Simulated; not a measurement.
# Formation energy of Br_i in BaBr₂

A Br interstitial, placed in a void with 4 neighbours (Br_i) in BaBr₂ (Pnma), in a supercell of 72 atoms, by PBEsol. Formation energies are given with chemical potentials of the pure elements. For Br this is the Br-rich limit, where the defect costs the least; under Ba-rich conditions every energy is 3.38 eV higher. The solid line is the lowest formation energy, dotted lines continue each charge state, and the slope is the charge.

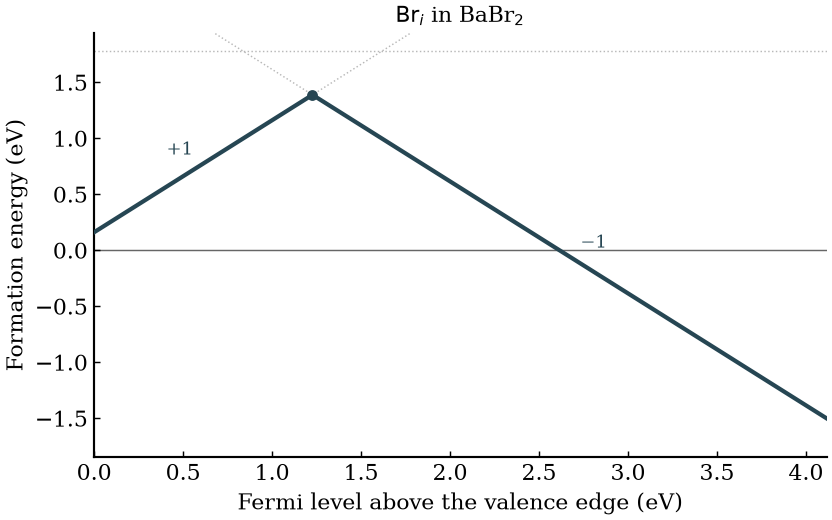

## Questions

1. Which charge state is the lowest with the Fermi level 1.6 eV above the valence edge, and what does the defect cost there?
2. Where is the level ε(+1/−1)?
3. Does it act as a donor or an acceptor when the Fermi level is in the middle of the gap?

## Answers

1. −1, at 1.02 eV.
2. 1.23 eV above the valence edge, which is 2.89 eV below the conduction edge.
3. As an acceptor: it is negatively charged.

Where a line runs below zero the crystal would take up the defect until the Fermi level has moved. Charge states from +1 to −1 were run. Only this site was run; in some charge states another one may be lower. Charged states carry corrections for the periodic images and the potential's zero, of up to 0.23 eV. PBEsol gives a gap of 4.12 eV, probably less than the measured one, and it can misplace deep levels by an eV or more. The host's structure is taken as given; whether BaBr₂ has it at room conditions isn't tested.

Values given without a source come from calculations.

Measured cost of this study's runs, whether or not they are used above, all on 4 threads of Arm Neoverse V1, shared host:

| run | level | formula | atoms | charge | k-mesh | cutoff | runs | wall time |
| --- | --- | --- | --- | --- | --- | --- | --- | --- |
| relaxation of atoms | PBEsol | Ba24Br49 | 73 | -1 | 1×1×1 | 420 eV | 1 | 5.9 min |
| relaxation of atoms | PBEsol, spin-polarised | Ba24Br49 | 73 | 0 | 1×1×1 | 420 eV | 1 | 16 min |
| relaxation of atoms | PBEsol | Ba24Br49 | 73 | +1 | 1×1×1 | 420 eV | 1 | 19 min |
| relaxation of atoms | PBEsol | BaBr2 | 36 | 0 | 2×1×1 | 420 eV | 1 | 21 s |
| SCF and bands | PBEsol | BaBr2 | 12 | 0 | 4×6×3 | 420 eV | 2 | 72 s each |
| SCF, from a saved state | PBEsol | Ba24Br49 | 73 | -1 | 2×2×2 | 420 eV | 1 | 7.7 min |
| SCF, from a saved state | PBEsol, spin-polarised | Ba24Br49 | 73 | 0 | 2×2×2 | 420 eV | 2 | 20 to 24 min each |
| SCF and fields at the nuclei, from a saved state | PBEsol, spin-polarised | Ba24Br49 | 73 | 0 | 2×2×2 | 420 eV | 1 | 15 min |
| SCF, from a saved state | PBEsol | Ba24Br49 | 73 | +1 | 2×2×2 | 420 eV | 1 | 8.5 min |
| SCF | PBEsol | BaBr2 | 36 | 0 | 4×2×2 | 420 eV | 1 | 19 s |
| place-levels (post-processing) | PBEsol | Ba24Br49 | 73 | 0 | – | – | 1 | 0.39 s |

Each time is that of one step. Some steps read the files of earlier runs, which need not all be listed here.
